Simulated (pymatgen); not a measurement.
# Rh₂B seen with X-rays and with neutrons

Rh₂B in the orthorhombic space group Pnma, a = 5.420 Å, b = 3.980 Å and c = 7.440 Å. The two patterns below are simulations from the same structure, for Co Kα radiation (1.7903 Å) and neutrons of 1.494 Å (without magnetic scattering). The axis d doesn’t depend on the wavelength, so lines of the same planes stand at the same place.

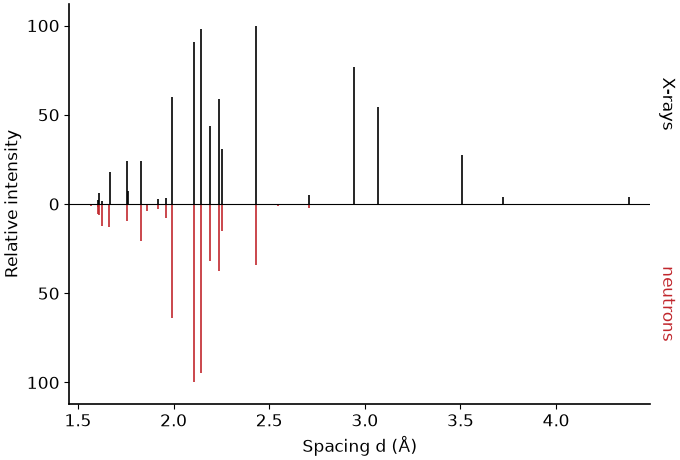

In the range that both cover, (112) (d = 2.429 Å) is the strongest line with X-rays and (013) (d = 2.105 Å) with neutrons. (112) goes from 100 % with X-rays to 34 % with neutrons. X-rays scatter from electrons, so Rh with 45 of them outweighs B with 5, and the atoms' scattering falls off towards small d. Neutrons scatter from nuclei, without such a fall-off, and with scattering lengths that have nothing to do with the number of electrons: 5.9 fm for Rh and 5.3 fm for B. Both patterns are scaled to their strongest line in the range shown; lines under about 1 % are missing.

Wall times of the underlying runs (pymatgen, BRh2), all on 1 thread of Arm Neoverse N1, shared host:

| run | wall time |
| --- | --- |
| X-ray powder pattern | 2.9 s |
| neutron powder pattern | 3.3 s |
